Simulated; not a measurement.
# Predicting a coupling of GdCd2 from a short series in added charge

How does one exchange coupling of GdCd2 follow doping? One row of the series is withheld as a test of the fit.

Method: PBEsol with U = 6 eV on Gd f; plane-wave spin-polarised DFT, collinear, default PAW files, exchange couplings from one run's states.

**1. Starting point**

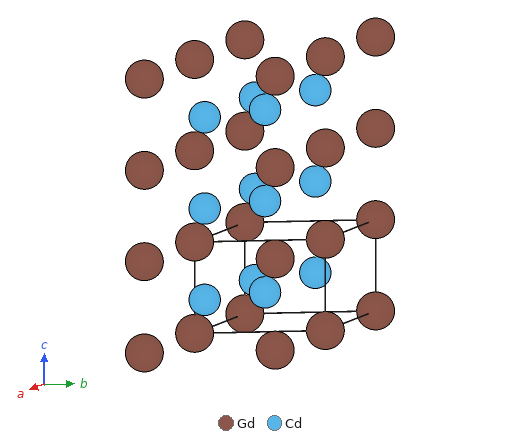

The cell as given, slightly off an axis (gadolinium brown, cadmium blue). 2×1×3 cells are drawn. Some periodic images of atoms are drawn too.

**2. The reference run**

File input.yaml:

```yaml
crystal:
  lattice:
    - [4.9646396048, 0.0, 0.0]
    - [-2.4823198024, 4.2995040184, 0.0]
    - [0.0, 0.0, 3.4808024]
  atoms:
    - { symbol: Gd, position: [0.0, 0.0, 0.0], spin: 7.3 }
    - { symbol: Cd, position: [0.66666667, 0.33333333, 0.5] }
    - { symbol: Cd, position: [0.33333333, 0.66666667, 0.5] }
magnetization:
  spin_polarized: true
kpoints:
  mp_grid: { grid: [10, 10, 12] }
  band_path:
    path:
      - [0.0, 0.0, 0.0]
      - [0.5, 0.0, 0.0]
      - [0.3333333333, 0.3333333333, 0.0]
      - [0.0, 0.0, 0.0]
      - [0.0, 0.0, 0.5]
      - [0.5, 0.0, 0.5]
      - [0.3333333333, 0.3333333333, 0.5]
    npoints: 11
hamiltonian:
  xc: pbesol
  hubbard:
    sites: [{ species: Gd, l: f, u_eff: 6.0 }]
    projectors: ortho-atomic
scf:
  occupations: { method: fermi_dirac, width: 0.1 }
  lower_state_search: "off"
output:
  write_bands: true
  eigenstates:
    nscf_kmesh: { grid: [10, 10, 12] }
    top_band: c87
    exchange_couplings: { magnetic: [{ species: Gd }] }
checkpoint:
  read: ground.run
```

Launch:

```console
dft run input.yaml --threads 4 --pin off --max-ram 8192MiB --backend cpu --events-out ev --progress --plain --runs-dir out
```

Numbers of over 12 decimals in the logs are rounded to 6 here.

What it wrote:

```text
[...]
k-point 1 ↑: bands = [... 25 lower, 5.3511, 5.3811, 5.5178, 5.5178, 6.3406, 12.6716, 12.6716, 13.0758, ... 7 higher]
  k-point 2 ↑: bands = [... 25 lower, 5.3330, 5.4492, 5.4985, 5.4985, 6.6749, 12.9940, 12.9940, 13.4440, ... 7 higher]
  k-point 97 ↓: bands = [... 25 lower, 13.3782, 13.9506, 16.2870, 16.3178, 16.3375, 16.3712, 16.4196, 16.5064, ... 7 higher]
Occupation matrices written to <dir>
[key lines of the parts left out:]
SCF converged after 2 iterations
Magnetization: 7.6577 μB (32.8288 up, 25.1712 down)
Free energy (F): -25597.037057 eV
Fermi energy:    13.692785 eV
```

It took 10 min on 4 threads of Arm Neoverse V1, shared host; peak memory 3.2 GiB.

The state is ferromagnetic, the couplings are taken by the formula for constrained moments, and E = −Σ J_ij e_i·e_j over ordered pairs of unit vectors. The series follows the Gd–Gd pairs at 3.48 Å that are the strongest in this run. The other runs add or remove electrons against a uniform background charge and converge the same order anew.

**3. The series**

| added electrons n (a cell) | J (meV) | mean-field temperature (K) | largest moment (μB) | cheapest rotation on the mesh | gap |
| --- | --- | --- | --- | --- | --- |
| -0.4 | 5.313 | 102 | 7.27 | negative | none |
| -0.2 | ? | ? | ? | ? | ? |
| 0 | 7.144 | 143 | 7.32 | not negative | none |
| +0.4 | 8.409 | 180 | 7.37 | not negative | none |

The cheapest rotation is the lowest energy of a small turn of the moments; a negative one marks a state that is not the lowest by its couplings. Wanted: J at added electrons n = -0.2.

**4. The fit**

J follows the band filling; over a short range a straight line is the first thing to try: |J| = a + b n.

| x = n | y = \|J\| | x − x̄ | y − ȳ | fit |
| --- | --- | --- | --- | --- |
| -0.4 | 5.313 | -0.4 | -1.64 | 5.407 |
| 0 | 7.144 | 0 | 0.189 | 6.955 |
| 0.4 | 8.409 | 0.4 | 1.45 | 8.503 |

With x̄ = 0 and ȳ = 6.955, least squares gives b = Σ(x − x̄)(y − ȳ)/Σ(x − x̄)² = 3.870 and a = ȳ − b x̄ = 6.955. At x = -0.2 the line gives y = 6.181, so J = 6.18 meV.

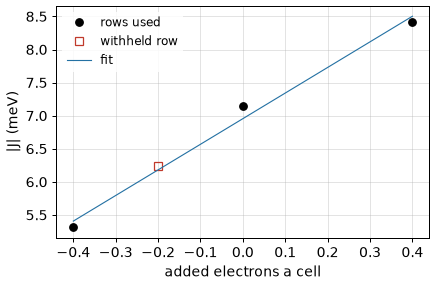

The straight-line fit, with the withheld run beside it.

**5. Results**

* J predicted by the fit: 6.18 meV
* J of the withheld run: 6.24 meV
* mean-field temperature of the withheld run: 122 K
* largest moment of the withheld run: 7.29 μB
* its cheapest rotation and gap: negative, none

In words: The fit predicts 6.18 meV, and the withheld run gave 6.24 meV: a miss of under 1 %. The line holds the rows used within 3 % of J. The size of J changes by 3.9 meV for each added electron a cell. In 3 of the 4 runs the program gave no Tyablikov temperature (state not lowest and mean unsettled). Where the cheapest rotation is negative the state is not the lowest by its own couplings, or nearly so, and the mean-field temperature can be that of another order; the fit is made on J alone.

Caveats: Doping is by a uniform background charge. Couplings of f moments are uncertain: rigid ones can be several times the constrained ones, and both can miss. Temperatures are mean-field values for classical spins, which lie above the model's own transition. Against total energies, these couplings put the other orders at 10 meV («antiferro q=(0,1/2,0) +−», self-consistent 9.0), 31 meV («antiferro q=(0,1/2,1/2) +−», self-consistent 38) and 38 meV («antiferro q=(0,0,1/2) +−», self-consistent 45) a magnetic atom above «ferro +» (free energies at a smearing of 0.1 eV; pairs out to 11.1 Å, the last 1 Å of which moves the sums by up to 3.6 meV; q in fractions of the reciprocal vectors of the smallest cell). The cell is a computed entry of a database, at its computed volume; whether it is the phase that this substance takes at low temperature was not checked, so the results belong to this structure alone. The program's own search for lower states was off in the run that this rests on. The 4f shell is half filled, so it carries no orbital moment to first order.

[Logs and program files are shortened in this print: banners, set-up blocks, solver, clock and traceback lines can be left out without a mark of their own.]

[Logs are printed without paths, hosts, clocks, repeated set-up lines and the standing remarks that a program may print on its own settings, such as how far it seeks lower states.]

[Hosts, paths, dates, database ids (printed as entryN), source tags and the programs' standing remarks are cut or masked in the printed files.]

[Where a cell is said to come from a database of computed structures, the database is the Materials Project.]
